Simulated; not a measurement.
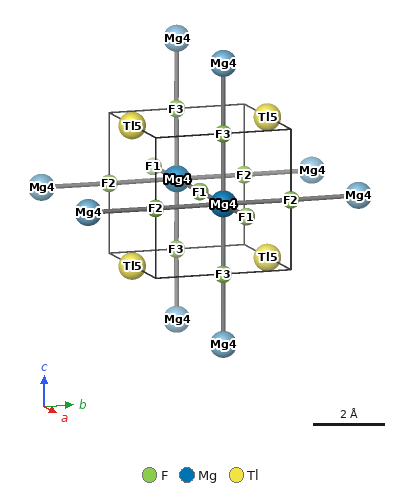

*The structure as given in the input (ball-and-stick view of the cell of the calculation, seen slightly off an axis; neighbours outside the cell are drawn fainter; atoms are numbered from 1 in the order of the input). An atom can appear more than once, as a periodic image.*

## Single-point calculation of MgTlF3

- system: MgTlF3 (Amm2, 5 atoms in the cell)
- method: DFT, r2SCAN, plane waves, PAW, no spin polarisation

The structure derives from a Materials Project entry. Figures and captions count atoms from 1; the log counts them from 0 in places.

**Input file**
```yaml
crystal:
  lattice:
    - [4.0770452458, 0.0, 0.0]
    - [0.0, 2.8833054222, 2.881543466]
    - [0.0, -2.8833054222, 2.881543466]
  atoms:
    - { symbol: F, position: [0.5, 0.49740768, 0.49740768] }
    - { symbol: F, position: [0.0, 0.99826497, 0.49736463] }
    - { symbol: F, position: [0.0, 0.49736463, 0.99826497] }
    - { symbol: Mg, position: [0.0, 0.49922206, 0.49922206] }
    - { symbol: Tl, position: [0.5, 0.99774998, 0.99774998] }
basis:
  ecutwfc: 500
  ecutrho_ratio: 4
kpoints:
  mp_grid: { grid: [8, 8, 8] }
hamiltonian:
  xc: r2scan
scf:
  occupations: { method: gaussian, width: 0.05 }
  eigensolver: { kind: davidson }
output:
  forces: true
  stress: true
  write_density: true
  write_potential: true
  elf: true
  volumetric_format: npy
```

Machine: 8 threads of Arm Neoverse V1, 24 GiB of memory available, shared host.

Launch command:
```bash
dft run input.yaml --threads 8 --pin off --max-ram 15360MiB --backend cpu --events-out ev --progress --plain --runs-dir out
```

**Output**
```
Engine: dft, aarch64-unknown-linux-gnu
Pseudopotentials: kind: paw
Pseudopotential: F, paw, valence charge 7, recommended cutoff 500 eV (meta_gga), F.paw
Pseudopotential: Mg, paw, valence charge 10, recommended cutoff 500 eV (meta_gga), Mg.paw
Pseudopotential: Tl, paw, valence charge 13, recommended cutoff 500 eV (meta_gga), Tl.paw
Functional definition: r2SCAN
  parameter k0 = 0.174
  parameter k1 = 0.065
  parameter a1 = 4.9479
  exchange = r2scan_x(k0 = k0, k1 = k1, a1 = a1)
  correlation = r2scan_c
Crystal: 5 atoms, lattice volume = 67.747 Å³
Basis set: ecut = 500 eV, 1743 PW (Γ), exchange–correlation on 120×120×120 points (64 copies of the dense FFT grid, shifted against one another)
Bands: 27, of which v1, the nominal top of the filled ones, is band 22 counted from 1 (21 counted from 0)
Symmetry: 4 space group operations
Space group: Amm2 (ITA 38), of the structure as read, at distance tolerance 4.1e-5 Å
k-points: 105 of 512 (time reversal used)
Non-local potential: F, projectors of the file, l = 0: 2, l = 1: 2, l = 2: 1
Non-local potential: Mg, projectors of the file, l = 0: 3, l = 1: 2, l = 2: 1
Non-local potential: Tl, projectors of the file, l = 0: 2, l = 1: 2, l = 2: 2, l = 3: 1
PAW form: soft (Blöchl's): semilocal exchange-correlation on the pseudo side does not see the compensation charge
PAW frozen core: F, regenerated for the run's functional (the file was generated under x = pbe(κ = 0.804, μ = 0.2195149727645171), c = pbe(β = 0.06672455060314922))
PAW frozen core: Mg, regenerated for the run's functional (the file was generated under x = pbe(κ = 0.804, μ = 0.2195149727645171), c = pbe(β = 0.06672455060314922))
PAW frozen core: Tl, regenerated for the run's functional (the file was generated under x = pbe(κ = 0.804, μ = 0.2195149727645171), c = pbe(β = 0.06672455060314922))
PAW one-centre angular grid: F, 302 points (default); XC on 160 Gauss nodes
PAW one-centre angular grid: Mg, 302 points (default); XC on 224 Gauss nodes
PAW one-centre angular grid: Tl, 590 points (default); XC on 160 Gauss nodes
Initial density: superposition of atomic densities (neutral atoms: chi_scale 0, normalization atom), corrected by the library's trained network
Initial wavefunctions: pseudopotential atomic-orbital guess
Functional: x = r2scan, c = r2scan; τ floored in thin density (d = 2e-4 eV/Å³)
SCF iter   1: F=—  HF=-15820.832967 eV  |F-HF|=—  |Δ(HF+E_count)|=         —  Δρ=8.95e-3  dr2=4.16e-2  dr2_τ=8.84e-2  ethr=1.77e-3  ⟨swp⟩=14.5  Hψ=12727  notcnv=6
preconditioner: auto → Resta (q_TF=auto, 2.539 Å⁻¹)  ε∞=3.4  [insulator: Δε(μ)=4.717 eV  Ē_g=17.558 eV  σ=0.050 eV  W_gap=1.00  n_scr=18 (ndim 8)  ℏωp=27.1 eV  f_vac=0.005  D(μ)=0.00/eV (n_scr^D=0)  ε∞_Penn≈3.4]
SCF iter   2: F=—  HF=-15820.904392 eV  |F-HF|=—  |Δ(HF+E_count)|=   7.14e-2  Δρ=3.89e-3  dr2=6.35e-3  dr2_τ=7.86e-4  ethr=9.45e-5  ⟨swp⟩=4.5  Hψ=8172  notcnv=0  defer=77
iter 3 solved again at ethr=9.02e-7 eV; its pass at ethr=1.44e-5 eV (dr2=3.97e-4 eV) is discarded
SCF iter   3: F=—  HF=-15820.903582 eV  |F-HF|=—  |Δ(HF+E_count)|=   8.10e-4  Δρ=1.01e-3  dr2=3.73e-4  dr2_τ=6.91e-5  ethr=9.02e-7  ⟨swp⟩=3.7  Hψ=12641  notcnv=0  defer=21
SCF iter   4: F=—  HF=-15820.903569 eV  |F-HF|=—  |Δ(HF+E_count)|=   1.32e-5  Δρ=2.04e-4  dr2=1.85e-5  dr2_τ=3.42e-6  ethr=8.49e-7  ⟨swp⟩=3.2  Hψ=5323  notcnv=0  defer=19
SCF iter   5: F=—  HF=-15820.903570 eV  |F-HF|=—  |Δ(HF+E_count)|=   9.49e-7  Δρ=4.66e-5  dr2=1.48e-6  dr2_τ=1.54e-7  ethr=4.20e-8  ⟨swp⟩=3.2  Hψ=6210  notcnv=0  defer=14
SCF iter   6: F=—  HF=-15820.903569 eV  |F-HF|=—  |Δ(HF+E_count)|=   1.17e-7  Δρ=1.80e-5  dr2=2.03e-7  dr2_τ=1.34e-8  ethr=3.36e-9  ⟨swp⟩=4.0  Hψ=7269  notcnv=0  defer=13
SCF iter   7: F=-15820.903569 eV  HF=-15820.903569 eV  |F-HF|=2.80e-8  |Δ(HF+E_count)|=   1.65e-8  Δρ=9.39e-6  dr2=3.55e-8  dr2_τ=3.97e-9  ethr=4.62e-10  ⟨swp⟩=4.1  Hψ=6383  notcnv=0  defer=9
SCF 1 converged in 7 iterations: F = -15820.903569 eV  dr2 = 3.55e-8
  Residual-converged pass: ⟨swp⟩=6.0  Hψ=12764  notcnv=0  max |occ|·‖R‖ = 9.8e-9 eV (tolerance 1.0e-8 eV)  dr2=3.62e-8  dr2_τ=4.11e-9  dr2_onsite=4.79e-9  max |Δocc| = 0.0e0
  greatest PAW one-centre occupation: 1.000 electrons in one spin orbital (limit 2), on the Mg atom at site 3 (counted from 0), in its partial waves of l = 0
```

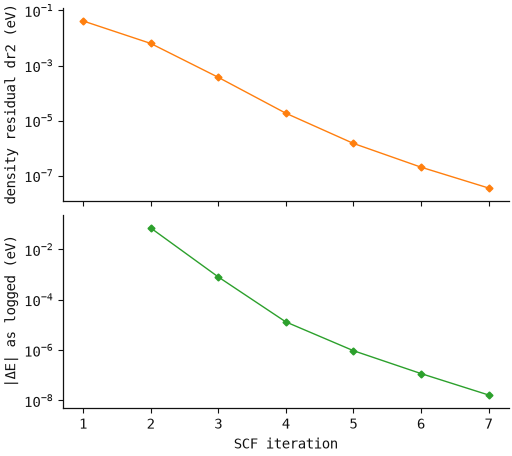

*Convergence of the self-consistent field: density residual dr2 and size of the energy change against the SCF iteration.*

The residual falls at every step.

```
SCF converged after 7 iterations
Free energy (F): -15820.903569 eV
Harris-Foulkes:  -15820.903569 eV  (|F-HF|=2.80e-8)
Internal energy: -15820.903569 eV  (E = F + TS)
E sigma→0 (E₀):  -15820.903569 eV
Fermi energy:    7.882037 eV
--- Per-component energies (eV) ---
  E_band       = -441.036182
  E_kinetic    = 1036.694850
  E_local      = -3967.312484  (includes V_loc(G=0)·N_el)
  E_nonlocal   = 632.097800
  E_hartree    = 1446.666858
  E_xc         = -487.721867
  E_vxc        = -550.174758  (∫ρ·V_xc dr)
  E_paw        = -11094.037258  (= ΣΔE_a)
  E_vpaw       = -526.227100  (= ΣTr[D̂ρ^β])
  E_aug_tail   = 0.002980  (compensation charges beyond the density's cutoff)
  E_vtau       = 40.549208  (kinetic-family band-sum trace: ∫τ·v_τ [+ j·A + Jᵃ·Aᵃ] dr)
  E_ewald      = -3388.213826
  E_core_change = 0.919378  (= ΣΔE_core)
  E_smearing   = -0.000000  (= −TS)
  E_closure    = -0.000000  (closes the sum)
  Σ components = -15820.903569   (vs F -15820.903569, Δ=0.00e0)
--- Forces (eV/Å), atoms counted from 1 ---
  atom   1  F      0.00000000     0.00000000     0.01522152
  atom   2  F      0.00000000    -0.00522143     0.01068861
  atom   3  F     -0.00000000     0.00522143     0.01068861
  atom   4  Mg    -0.00000000     0.00000000    -0.05068229
  atom   5  Tl    -0.00000000    -0.00000000     0.01267743
  max |Σ_I F_I| component: 1.41e-3 eV/Å
--- Stress (GPa, compression-positive) ---
        0.204370      -0.000000      -0.000000
       -0.000000       0.189698      -0.000000
       -0.000000      -0.000000       0.246521
  P = ⅓ Tr σ = 0.2135 GPa (2.135 kbar)
--- Band table (eV; the first three rows and the last of 105) ---
  k-point 0: bands = ["-70.0703", "-35.1822", "-35.1822", "-35.1820", "-17.7130", "-17.1043", "-17.1040", "-3.3518", "-3.3516", "-3.2555", "-3.2553", "-3.2553", "0.9408", "0.9411", "0.9413", "2.6396", "2.8130", "2.8135", "2.8144", "2.9380", "2.9390", "2.9396", "14.8738", "14.8864", "14.8879", "14.8951", "17.8511"]
  k-point 1: bands = ["-70.0702", "-35.1829", "-35.1822", "-35.1821", "-17.6897", "-17.1196", "-17.1028", "-3.3641", "-3.3356", "-3.2739", "-3.2738", "-3.2547", "0.8740", "1.0003", "1.0003", "2.1815", "2.7921", "2.7923", "2.8170", "2.9292", "2.9294", "3.5465", "13.5966", "14.7928", "14.7948", "15.5056", "18.0125"]
  k-point 2: bands = ["-70.0702", "-35.1849", "-35.1821", "-35.1820", "-17.6264", "-17.1636", "-17.0996", "-3.3938", "-3.3174", "-3.3174", "-3.2967", "-3.2531", "0.7301", "1.1567", "1.1568", "1.7508", "2.6708", "2.6710", "2.8247", "2.9621", "2.9621", "4.3724", "12.0335", "14.5754", "14.5774", "16.1107", "18.4475"]
  k-point 104: bands = ["-70.0702", "-35.1875", "-35.1874", "-35.1872", "-17.2440", "-17.2431", "-17.2430", "-3.2693", "-3.2691", "-3.2690", "-3.1922", "-3.1921", "-0.1946", "1.1635", "1.1637", "1.1641", "2.3749", "2.3752", "3.3975", "3.3980", "3.3980", "3.9526", "13.1442", "13.1471", "13.1486", "16.8462", "16.8474"]
```

**File rho_z.tsv**
```
# z_ang	rho[e/angstrom^3]
# format = dft-planar-average/11
# lattice	4.077045246	0.000000000	0.000000000
# lattice	0.000000000	2.883305422	2.881543466
# lattice	0.000000000	-2.883305422	2.881543466
# sites	5
# site	9	2.038522623	0.000000000	2.866603700
# site	9	0.000000000	1.444248666	4.309721701
# site	9	0.000000000	-1.444248666	4.309721701
# site	12	0.000000000	0.000000000	2.877060130
# site	81	2.038522623	0.000000000	5.750119871
0.000000	1.159954e0
0.135879	1.073260e0
0.271758	8.731674e-1
0.407636	6.423435e-1
0.543515	4.448054e-1
0.679394	3.016188e-1
0.815273	2.075495e-1
0.951152	1.546575e-1
1.087030	1.369836e-1
1.222909	1.560191e-1
1.358788	2.258465e-1
1.494667	3.941143e-1
1.630546	7.338857e-1
1.766424	1.228287e0
1.902303	1.688163e0
2.038182	1.864625e0
2.174061	1.651598e0
2.309940	1.174504e0
2.445818	6.875261e-1
2.581697	3.663572e-1
2.717576	2.123807e-1
2.853455	1.505354e-1
2.989334	1.370021e-1
3.125212	1.592771e-1
3.261091	2.171079e-1
3.396970	3.167887e-1
3.532849	4.662256e-1
3.668728	6.690872e-1
3.804606	8.999037e-1
3.940485	1.090625e0
```

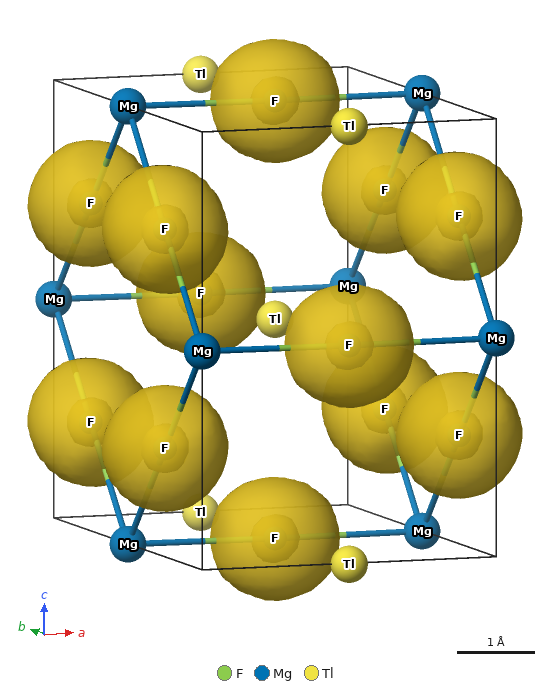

*Isosurface of the ELF at 0.7 (yellow), seen slightly off an axis. Core shells and regions of very low density are left out. Sticks mark near contacts. The outline is the cell set on symmetry axes.*

The fields are those of the smooth PAW valence density.

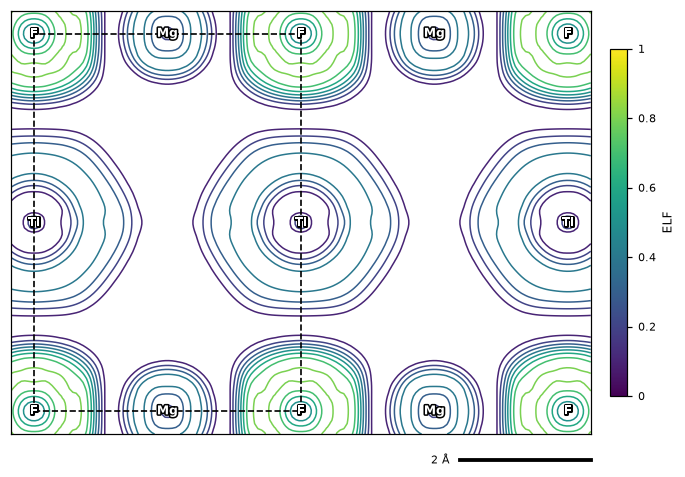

*ELF on the (001) plane of the conventional cell.*

Atoms in the plane: F, Mg and Tl. Mg–F (2.04 Å): the ELF is about 0.25 at the midpoint, as expected for ionic bonding with no shared pair.

**Results in brief**

```tsv
quantity	value
outcome	converged
space group (tolerance 0.01 Å)	Amm2 (38)
electrons treated	44
free energy	−15820.9036 eV
Fermi energy	7.882 eV
gap on the k-point mesh	4.65 eV
pressure	0.21 GPa
largest force (length of the vector)	0.051 eV/Å
wall time	8.7 s (CPU time 66 s)
peak memory	0.57 GiB
```

Settings chosen away from the usual ones: scf.eigensolver.kind = "davidson". Spin–orbit coupling is left out, which matters for Tl.
